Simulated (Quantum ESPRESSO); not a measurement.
# Angle-resolved view of bilayer T-TiS2, part 7 of 9

Wanted: the bands by layer, the work function or ionisation potential, and valence spectra of bilayer T-TiS2.

Quantum ESPRESSO 7.5; DFT, PBE, plane waves, ultrasoft GBRV pseudopotentials, scalar-relativistic.

So far, work function, upper face (eV): step 7 (planar potential and vacuum level) 5.81.

## 8. Projected DOS and spectra (continued)

Window up to 2.6 eV. Shell moments, by row:

```
element  shell  occupied states an atom  centre of occupied part (eV)  rms width of occupied part (eV)  centre up to the window's top (eV)  rms width up to the window's top (eV)
      S     3s                    1.852                        -11.71                            2.214                              -11.64                                  2.402
      S     3p                    4.573                        -2.947                            1.517                              -2.558                                  1.902
     Ti     4s                   0.5462                        -8.523                             4.48                              -7.933                                  4.947
     Ti    4p*                   0.2635                        -3.724                            2.983                              -1.719                                  3.304
     Ti     3d                     2.35                        -3.348                            2.404                             -0.1532                                  2.661
```

Shapes are the site's partial DOS without matrix elements, which overweights lines from ligand s bands. Emission peaks, by row:

| line | energy (eV) | height (%) |
| --- | --- | --- |
| S K-beta | -3.999 | 71.97 |
| S K-beta | -2.699 | 100 |
| S K-beta, E along x | -4.099 | 75.46 |
| S K-beta, E along x | -2.649 | 100.2 |
| S K-beta, E along y | -4.099 | 75.46 |
| S K-beta, E along y | -2.649 | 100.2 |
| S K-beta, E along z | -2.849 | 102 |
| S L2,3 | -12.1 | 100 |
| S L2,3 | -3.949 | 5.028 |
| Ti L-alpha | -12.05 | 6.4 |
| Ti L-alpha | -2.699 | 100 |

The spectra weight each projected shell by its atomic cross section (Dirac–Hartree–Slater) and angular factor, for linear light with the analyser at 54.7° from the polarisation. Broadening, on top of any smearing of the DOS itself: a Gaussian of 0.35 eV and a Lorentzian of 0.05 eV plus 0.08 times the binding energy (full widths), Fermi edge at 300 K. Each atom is damped by exp[−depth/(λ cos θ)], θ = 0° from the normal, λ from the universal curve. Curves are cut 10 eV under the photon energy, above any shell that the free atom's threshold puts out of reach, or at the lower edge of the window: 10.9 eV at 21.2 eV, 15.6 eV at 150 eV, 15.6 eV at 1253.6 eV, 15.6 eV at 1486.7 eV and 15.6 eV at 9251.7 eV. A star in tables and legends marks shells that hold the states left over by the projection (1.2 % of the filled ones), a stand-in for orbitals that the files don't project on. Dipole terms alone, which is rough above 3 keV; no background, satellites or final-state effects.

Share of each shell in the spectrum's area (%), by photon energy:

```
shell  21.2 eV  150 eV  1253.6 eV  1486.7 eV  9251.7 eV
 S 3s      0.0    19.1       53.7       57.3       85.1
 S 3p     63.6    50.7       40.1       37.1       10.5
Ti 4s      0.1     0.5        1.8        1.9        4.1
Ti 3d     36.2    29.5        4.2        3.4        0.2
```

Cross sections used, in Mb an electron:

```
shell  21.2 eV  150 eV  1253.6 eV  1486.7 eV  9251.7 eV
 S 3s        -   0.067     0.0014     9.8e-4     1.0e-5
 S 3p      1.1   0.071     4.3e-4     2.5e-4     5.0e-7
Ti 4s    0.081   0.013     3.2e-4     2.3e-4     3.3e-6
Ti 3d      2.5    0.16     1.7e-4     9.2e-5     4.2e-8
```

The DOS rests on a finite mesh, so a small value at the Fermi level is uncertain. At the Fermi level the DOS is 0.85 states/eV a cell, and on the broadened curves Ti 3d holds 68 % of the total there.

## 9. Bands by layer

The bands are solved at chosen points on the fixed potential, and their plane-wave coefficients give each state's share by layer.

The input, bands.in:

```
&control
  calculation = 'bands'
  prefix = 'pes'
  outdir = './tmp'
  pseudo_dir = './pp'
  verbosity = 'high'
/
&system
  ibrav = 0
  nat = 6
  ntyp = 2
  ecutwfc = 40.0
  ecutrho = 200.0
  occupations = 'smearing'
  nbnd = 32
  smearing = 'fd'
  degauss = 0.00147
/
&electrons
  conv_thr = 3.6e-08
  mixing_beta = 0.3
  electron_maxstep = 120
  mixing_mode = 'local-TF'
  diago_full_acc = .true.
/
ATOMIC_SPECIES
S 32.0600 s_pbe_v1.4.uspp.F.UPF
Ti 47.8670 ti_pbe_v1.4.uspp.F.UPF
CELL_PARAMETERS angstrom
 3.354603430 0.000000000 0.000000000
 -1.677301720 2.905171790 0.000000000
 0.000000000 0.000000000 23.542500000
ATOMIC_POSITIONS crystal
S 0.333333330 0.666666670 0.681897500
Ti 0.000000000 0.000000000 0.620438530
S 0.666666670 0.333333330 0.559514180
S 0.333333330 0.666666670 0.440485820
Ti 0.000000000 0.000000000 0.379561470
S 0.666666670 0.333333330 0.318102500
K_POINTS crystal
48
 0.33333333 0.33333333 0.00000000 1
 0.31666667 0.31666667 0.00000000 1
 0.30000000 0.30000000 0.00000000 1
 0.28333333 0.28333333 0.00000000 1
 0.26666667 0.26666667 0.00000000 1
 0.25000000 0.25000000 0.00000000 1
 ! [... 40 more points ...]
 0.36666667 0.26666667 0.00000000 1
 0.35000000 0.30000000 0.00000000 1
```

Run with:

```
$ OMP_NUM_THREADS=1 mpirun -n 4 pw.x -nk 4 -in bands.in > bands.out
```

The program printed:

```text
[banner, memory and clock lines left out]
Program PWSCF v.7.5 starts

          URL

     Atomic positions and unit cell read from directory:
     ./tmp/pes.save/

     Message from routine setup:
     using ibrav=0 with symmetry is DISCOURAGED, use correct ibrav instead

     G-vector sticks info

     bravais-lattice index     =            0
     lattice parameter (alat)  =       6.3393  a.u.
     unit-cell volume          =    1548.3252 (a.u.)^3
     number of atoms/cell      =            6
     number of atomic types    =            2
     number of electrons       =        48.00
     number of Kohn-Sham states=           32
     kinetic-energy cutoff     =      40.0000  Ry
     charge density cutoff     =     200.0000  Ry
     Exchange-correlation=  SLA  PW   PBX  PBC
                           (   1   4   3   4   0   0   0)

     celldm(1)=   6.339282  celldm(2)=   0.000000  celldm(3)=   0.000000
     celldm(4)=   0.000000  celldm(5)=   0.000000  celldm(6)=   0.000000

     crystal axes: (cart. coord. in units of alat)
               a(1) = (   1.000000   0.000000   0.000000 )
               a(2) = (  -0.500000   0.866025   0.000000 )
               a(3) = (   0.000000   0.000000   7.017968 )

     reciprocal axes: (cart. coord. in units 2 pi/alat)
               b(1) = (  1.000000  0.577350 -0.000000 )
               b(2) = (  0.000000  1.154701  0.000000 )
               b(3) = (  0.000000 -0.000000  0.142491 )

     PseudoPot. # 1 for S  read from file:
     ./pp/s_pbe_v1.4.uspp.F.UPF
     Pseudo is Ultrasoft + core correction, Zval =  6.0
     Generated by new atomic code, or converted to UPF format
     Using radial grid of  907 points,  6 beta functions with:
                l(1) =   0
                l(2) =   0
                l(3) =   1
                l(4) =   1
                l(5) =   2
                l(6) =   2
     Q(r) pseudized with  8 coefficients,  rinner =    1.300   1.300   1.300
                                                       1.300   1.300

     PseudoPot. # 2 for Ti read from file:
     ./pp/ti_pbe_v1.4.uspp.F.UPF
     Pseudo is Ultrasoft + core correction, Zval = 12.0
     Generated by new atomic code, or converted to UPF format
     Using radial grid of  851 points,  6 beta functions with:
                l(1) =   0
                l(2) =   0
                l(3) =   1
                l(4) =   1
                l(5) =   2
                l(6) =   2
     Q(r) pseudized with  6 coefficients,  rinner =    1.000   1.000   1.000
                                                       1.000   1.000

     atomic species   valence    mass     pseudopotential
     S                 6.00    32.06000     S ( 1.00)
     Ti               12.00    47.86700     Ti( 1.00)

     12 Sym. Ops., with inversion, found

                                    s                        frac. trans.

      isym =  1     identity

 cryst.   s( 1) = (     1          0          0      )
                  (     0          1          0      )
                  (     0          0          1      )

 cart.    s( 1) = (  1.0000000 -0.0000000  0.0000000 )
                  (  0.0000000  1.0000000  0.0000000 )
                  (  0.0000000  0.0000000  1.0000000 )

      isym =  2     180 deg rotation - cart. axis [1,0,0]

 cryst.   s( 2) = (     1          0          0      )
                  (    -1         -1          0      )
                  (     0          0         -1      )

 cart.    s( 2) = (  1.0000000  0.0000000  0.0000000 )
                  (  0.0000000 -1.0000000  0.0000000 )
                  (  0.0000000  0.0000000 -1.0000000 )

      isym =  3     120 deg rotation - cryst. axis [0,0,1]

 cryst.   s( 3) = (     0          1          0      )
                  (    -1         -1          0      )
                  (     0          0          1      )

 cart.    s( 3) = ( -0.5000000 -0.8660254  0.0000000 )
                  (  0.8660254 -0.5000000  0.0000000 )
                  (  0.0000000  0.0000000  1.0000000 )

      isym =  4     120 deg rotation - cryst. axis [0,0,-1]

 cryst.   s( 4) = (    -1         -1          0      )
                  (     1          0          0      )
                  (     0          0          1      )

 cart.    s( 4) = ( -0.5000000  0.8660254  0.0000000 )
                  ( -0.8660254 -0.5000000  0.0000000 )
                  (  0.0000000  0.0000000  1.0000000 )

      isym =  5     180 deg rotation - cryst. axis [0,1,0]

 cryst.   s( 5) = (    -1         -1          0      )
[...]
cart.    s( 5) = ( -0.5000000 -0.8660254  0.0000000 )
[...]
isym =  6     180 deg rotation - cryst. axis [1,1,0]

 cryst.   s( 6) = (     0          1          0      )
[...]
cart.    s( 6) = ( -0.5000000  0.8660254  0.0000000 )
[...]
isym =  7     inversion

 cryst.   s( 7) = (    -1          0          0      )
[...]
cart.    s( 7) = ( -1.0000000  0.0000000  0.0000000 )
[...]
isym =  8     inv. 180 deg rotation - cart. axis [1,0,0]

 cryst.   s( 8) = (    -1          0          0      )
[...]
cart.    s( 8) = ( -1.0000000 -0.0000000  0.0000000 )
[...]
isym =  9     inv. 120 deg rotation - cryst. axis [0,0,1]

 cryst.   s( 9) = (     0         -1          0      )
[...]
cart.    s( 9) = (  0.5000000  0.8660254  0.0000000 )
[...]
isym = 10     inv. 120 deg rotation - cryst. axis [0,0,-1]

 cryst.   s(10) = (     1          1          0      )
[...]
cart.    s(10) = (  0.5000000 -0.8660254  0.0000000 )
[...]
isym = 11     inv. 180 deg rotation - cryst. axis [0,1,0]

 cryst.   s(11) = (     1          1          0      )
                  (     0         -1          0      )
                  (     0          0          1      )

 cart.    s(11) = (  0.5000000  0.8660254  0.0000000 )
                  (  0.8660254 -0.5000000  0.0000000 )
                  (  0.0000000  0.0000000  1.0000000 )

      isym = 12     inv. 180 deg rotation - cryst. axis [1,1,0]

 cryst.   s(12) = (     0         -1          0      )
                  (    -1          0          0      )
                  (     0          0          1      )

 cart.    s(12) = (  0.5000000 -0.8660254  0.0000000 )
                  ( -0.8660254 -0.5000000  0.0000000 )
                  (  0.0000000  0.0000000  1.0000000 )

   Cartesian axes

     site n.     atom                  positions (alat units)
         1        S      tau(   1) = (  -0.0000000   0.5773503   4.7855349  )
[...]
5        Ti     tau(   5) = (  0.0000000  0.0000000  0.3795615  )
         6        S      tau(   6) = (  0.6666667  0.3333333  0.3181025  )

     number of k points=    48  Fermi-Dirac smearing, width (Ry)=  0.0015
                       cart. coord. in units 2pi/alat
        k(    1) = (   0.3333333   0.5773503   0.0000000), wk =   0.0416667
        k(    2) = (   0.3166667   0.5484828   0.0000000), wk =   0.0416667
        k(    3) = (   0.3000000   0.5196152   0.0000000), wk =   0.0416667
        k(    4) = (   0.2833333   0.4907477   0.0000000), wk =   0.0416667
        k(    5) = (   0.2666667   0.4618802   0.0000000), wk =   0.0416667
        k(    6) = (   0.2500000   0.4330127   0.0000000), wk =   0.0416667
        k(    7) = (   0.2333333   0.4041452   0.0000000), wk =   0.0416667
        k(    8) = (   0.2166667   0.3752777   0.0000000), wk =   0.0416667
        k(    9) = (   0.2000000   0.3464102   0.0000000), wk =   0.0416667
        k(   10) = (   0.1833333   0.3175426   0.0000000), wk =   0.0416667
        k(   11) = (   0.1666667   0.2886751   0.0000000), wk =   0.0416667
        k(   12) = (   0.1500000   0.2598076   0.0000000), wk =   0.0416667
        k(   13) = (   0.1333333   0.2309401   0.0000000), wk =   0.0416667
        k(   14) = (   0.1166667   0.2020726   0.0000000), wk =   0.0416667
        k(   15) = (   0.1000000   0.1732051   0.0000000), wk =   0.0416667
        k(   16) = (   0.0833333   0.1443376   0.0000000), wk =   0.0416667
[...]
cryst. coord.
[...]
k(   41) = (   0.4666667   0.0666667   0.0000000), wk =   0.0416667
        k(   42) = (   0.4500000   0.1000000   0.0000000), wk =   0.0416667
        k(   43) = (   0.4333333   0.1333333   0.0000000), wk =   0.0416667
        k(   44) = (   0.4166667   0.1666667   0.0000000), wk =   0.0416667
        k(   45) = (   0.4000000   0.2000000   0.0000000), wk =   0.0416667
        k(   46) = (   0.3833333   0.2333333   0.0000000), wk =   0.0416667
        k(   47) = (   0.3666667   0.2666667   0.0000000), wk =   0.0416667
        k(   48) = (   0.3500000   0.3000000   0.0000000), wk =   0.0416667

     Dense  grid:    74019 G-vectors     FFT dimensions: (  30,  30, 216)

     Smooth grid:    52949 G-vectors     FFT dimensions: (  25,  25, 180)

     Dynamical RAM for                 wfc:       3.23 MB

     Dynamical RAM for     wfc (w. buffer):       3.23 MB

     Dynamical RAM for           str. fact:       2.26 MB

     Dynamical RAM for           local pot:       0.00 MB

     Dynamical RAM for          nlocal pot:      10.90 MB

     Dynamical RAM for                qrad:       2.27 MB

     Dynamical RAM for          rho,v,vnew:       7.84 MB

     Dynamical RAM for           G-vectors:       4.64 MB

     Dynamical RAM for          h,s,v(r/c):       0.19 MB

     Dynamical RAM for          <psi|beta>:       0.05 MB

     Dynamical RAM for                 psi:       6.46 MB

     Dynamical RAM for                hpsi:       6.46 MB

     Dynamical RAM for                spsi:       6.46 MB

     Dynamical RAM for      wfcinit/wfcrot:       6.48 MB

     Dynamical RAM for           addusdens:      54.49 MB

     Check: negative core charge=   -0.000002

     The potential is recalculated from file :
     ./tmp/pes.save/charge-density

     negative rho (up, down):  5.634E-03 0.000E+00
     Starting wfcs are   36 randomized atomic wfcs

     Band Structure Calculation
     Davidson diagonalization with overlap

     Computing kpt #:     1  of    12 on this pool

     Computing kpt #:     2  of    12 on this pool

     Computing kpt #:     3  of    12 on this pool

     Computing kpt #:     4  of    12 on this pool

     Computing kpt #:     5  of    12 on this pool

     Computing kpt #:     6  of    12 on this pool

     Computing kpt #:     7  of    12 on this pool

     Computing kpt #:     8  of    12 on this pool

     Computing kpt #:     9  of    12 on this pool

     Computing kpt #:    10  of    12 on this pool

     Computing kpt #:    11  of    12 on this pool

     Computing kpt #:    12  of    12 on this pool

     ethr =  7.50E-11,  avg # of iterations = 52.6

     End of band structure calculation

          k = 0.3333 0.5774 0.0000 (  6576 PWs)   bands (ev):

   -56.5297 -56.5297 -32.8346 -32.8346 -32.8340 -32.8340 -32.7494 -32.7494
   -10.9305 -10.9305 -10.8002 -10.8002  -3.4147  -3.4147  -3.2625  -3.1711
    -3.1711  -2.9860  -1.9075  -1.5787  -1.5787  -1.5651  -1.3563  -1.3563
     2.3265   2.3336   2.6127   2.6127   2.8041   2.8041   4.2095   4.2095

          k = 0.3167 0.5485 0.0000 (  6560 PWs)   bands (ev):

   -56.5298 -56.5298 -32.8416 -32.8416 -32.8262 -32.8262 -32.7495 -32.7495
   -10.9556 -10.9173 -10.8061 -10.8060  -3.4699  -3.4589  -3.3237  -3.1971
    -3.0277  -2.8843  -1.9114  -1.6491  -1.6134  -1.4611  -1.3468  -1.3423
     2.3047   2.3148   2.5688   2.6800   2.7849   2.8224   4.0945   4.3442

          k = 0.3000 0.5196 0.0000 (  6578 PWs)   bands (ev):

   -56.5300 -56.5300 -32.8473 -32.8473 -32.8179 -32.8179 -32.7500 -32.7499
   -10.9952 -10.9154 -10.8249 -10.8248  -3.5507  -3.5383  -3.3568  -3.2095
    -2.8306  -2.6966  -1.9156  -1.7117  -1.6735  -1.3571  -1.3315  -1.2792
     2.2529   2.2850   2.5287   2.7461   2.7722   2.8382   3.9998   4.3048

          k = 0.2833 0.4907 0.0000 (  6590 PWs)   bands (ev):

   -56.5303 -56.5303 -32.8511 -32.8511 -32.8096 -32.8096 -32.7507 -32.7507
   -11.0516 -10.9305 -10.8563 -10.8544  -3.5948  -3.5899  -3.3751  -3.2047
    -2.6271  -2.4898  -1.9067  -1.7597  -1.7502  -1.3837  -1.1945  -1.1799
     2.2016   2.2395   2.4944   2.7285   2.8257   2.8495   3.9287   4.1907

          k = 0.2667 0.4619 0.0000 (  6588 PWs)   bands (ev):

[...]
k = 0.2500 0.4330 0.0000 (  6594 PWs)   bands (ev):

[...]
k = 0.2333 0.4041 0.0000 (  6586 PWs)   bands (ev):

[...]
k = 0.2167 0.3753 0.0000 (  6586 PWs)   bands (ev):

[...]
k = 0.2000 0.3464 0.0000 (  6594 PWs)   bands (ev):

[...]
k = 0.1833 0.3175 0.0000 (  6607 PWs)   bands (ev):

[...]
k = 0.1667 0.2887 0.0000 (  6617 PWs)   bands (ev):

[...]
k = 0.1500 0.2598 0.0000 (  6619 PWs)   bands (ev):

[...]
k = 0.1333 0.2309 0.0000 (  6637 PWs)   bands (ev):

[...]
k = 0.1167 0.2021 0.0000 (  6651 PWs)   bands (ev):

[...]
k = 0.1000 0.1732 0.0000 (  6665 PWs)   bands (ev):

[...]
k = 0.0833 0.1443 0.0000 (  6651 PWs)   bands (ev):

[...]
k = 0.4667 0.3464 0.0000 (  6608 PWs)   bands (ev):

[...]
k = 0.4500 0.3753 0.0000 (  6606 PWs)   bands (ev):

[...]
k = 0.4333 0.4041 0.0000 (  6600 PWs)   bands (ev):

[...]
k = 0.4167 0.4330 0.0000 (  6578 PWs)   bands (ev):

[...]
k = 0.4000 0.4619 0.0000 (  6574 PWs)   bands (ev):

[...]
k = 0.3833 0.4907 0.0000 (  6554 PWs)   bands (ev):

[...]
k = 0.3667 0.5196 0.0000 (  6560 PWs)   bands (ev):

   -56.5299 -56.5299 -32.8496 -32.8496 -32.8164 -32.8164 -32.7498 -32.7498
   -10.9848 -10.9219 -10.8162 -10.8135  -3.6384  -3.6338  -3.3254  -3.1682
    -2.7878  -2.6596  -1.9166  -1.7434  -1.5797  -1.4559  -1.3439  -1.2240
     2.1738   2.2565   2.6641   2.6865   2.8123   2.8169   4.0484   4.3143

          k = 0.3500 0.5485 0.0000 (  6562 PWs)   bands (ev):

   -56.5298 -56.5298 -32.8422 -32.8422 -32.8258 -32.8258 -32.7495 -32.7495
   -10.9535 -10.9191 -10.8049 -10.8045  -3.4868  -3.4829  -3.3159  -3.1790
    -3.0240  -2.8767  -1.9114  -1.6678  -1.5690  -1.4939  -1.3680  -1.3136
     2.2884   2.3106   2.6090   2.6543   2.7974   2.8143   4.1057   4.3353

     XML data file, pseudopotentials, collected wavefunctions

                                        0.00s GPU  (     631 calls)
```

Run time: 43 s. Hardware: 4 MPI ranks of Intel Xeon Platinum 8259CL at 2.50GHz (Skylake/Cascade Lake), shared host; 2.9 min of CPU time.

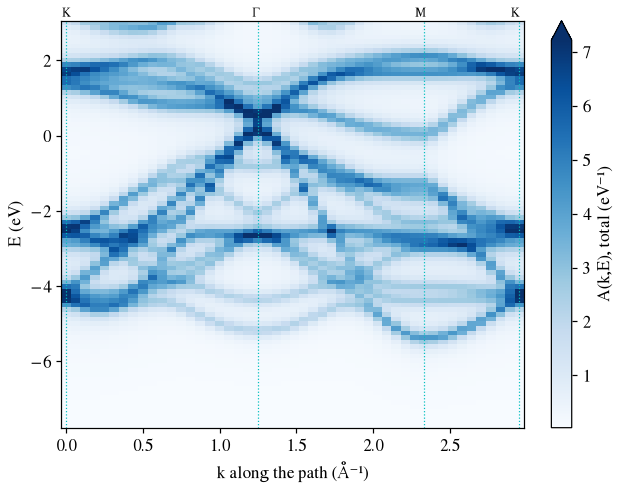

A(k,E), total over k along the path and E. Zero: Fermi level.

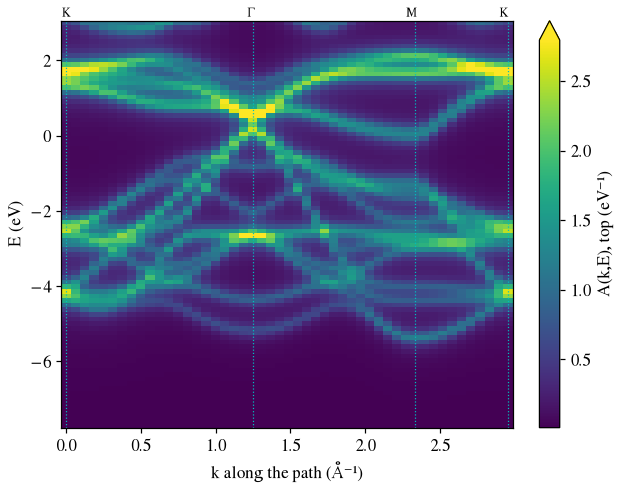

A(k,E), top over k along the path and E. Zero: Fermi level.

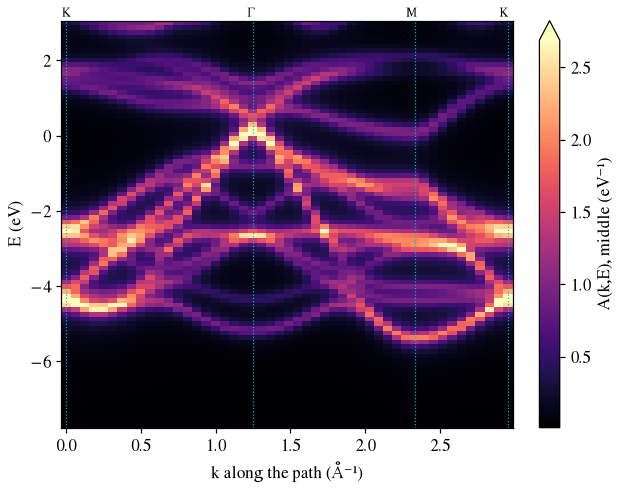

A(k,E), middle over k along the path and E. Zero: Fermi level.

Peaks of A(k,E) at the labelled points: for each region the eleven nearest the zero at most, each over 6 % of that point's highest, and the highest may be left out; weight and spread sum the levels within three half widths or 0.3 eV, so near peaks share levels. Peaks of the spectral function, the first 40 of 66 rows:

```csv
point,weight on,E (eV),A (1/eV),weight near the peak,rms spread of levels (eV)
K,total,-4.2,8.126,6,0.15
K,total,-2.54,8.228,6,0.185
K,total,1.36,5.685,4,0.141
K,total,1.64,6.908,6,0.195
K,top,-4.16,2.728,1.749,0.133
K,top,-2.54,2.514,1.925,0.191
K,top,1.36,2.437,1.701,0.141
K,top,1.64,2.91,2.553,0.196
K,middle,-4.38,3.762,2.501,0.153
K,middle,-2.56,3.218,2.149,0.172
K,middle,1.36,0.811,0.598,0.141
K,middle,1.64,1.088,0.894,0.189
Γ,total,-5.18,2.241,1,0
Γ,total,-4.34,2.287,1,0
Γ,total,-2.64,8.619,4,0.013
Γ,total,-2.02,2.71,1,0
Γ,total,-0.82,2.551,1,0
Γ,total,0.14,8.872,8,0.212
Γ,total,0.56,9.828,7,0.251
Γ,total,0.96,3.666,6,0.321
Γ,total,1.38,2.798,2,0.208
Γ,top,-5.18,0.687,0.303,0
Γ,top,-4.34,0.892,0.395,0
Γ,top,-2.64,3.023,1.404,0.013
Γ,top,-2.02,0.913,0.334,0
Γ,top,-0.82,0.824,0.321,0
Γ,top,0.16,2.61,2.834,0.206
Γ,top,0.56,4.087,2.662,0.231
Γ,top,0.94,1.383,2.112,0.162
Γ,top,1.38,0.879,0.665,0.207
Γ,middle,-5.18,0.867,0.395,0
Γ,middle,-4.34,0.502,0.21,0
Γ,middle,-2.64,2.574,1.192,0.013
Γ,middle,-2.02,0.883,0.332,0
Γ,middle,-0.82,0.902,0.357,0
Γ,middle,0.14,3.682,2.333,0.18
Γ,middle,0.54,1.675,2.588,0.281
Γ,middle,0.98,0.903,1.19,0.371
Γ,middle,1.4,1.044,0.67,0.202
M,total,-4,2.642,2,0.192
```

(Continued in part 8 of 9.)

[Logs are printed without paths, hosts, clocks, repeated set-up lines and the standing remarks that a program may print on its own settings, such as how far it seeks lower states.]

[Hosts, paths, dates, database ids (printed as entryN), source tags and the programs' standing remarks are cut or masked in the printed files.]

[Maps of the electrostatic potential energy from the unnamed code leave out the sawtooth potential of an applied field or a dipole correction, so their vacuum need not be flat; work functions include it.]
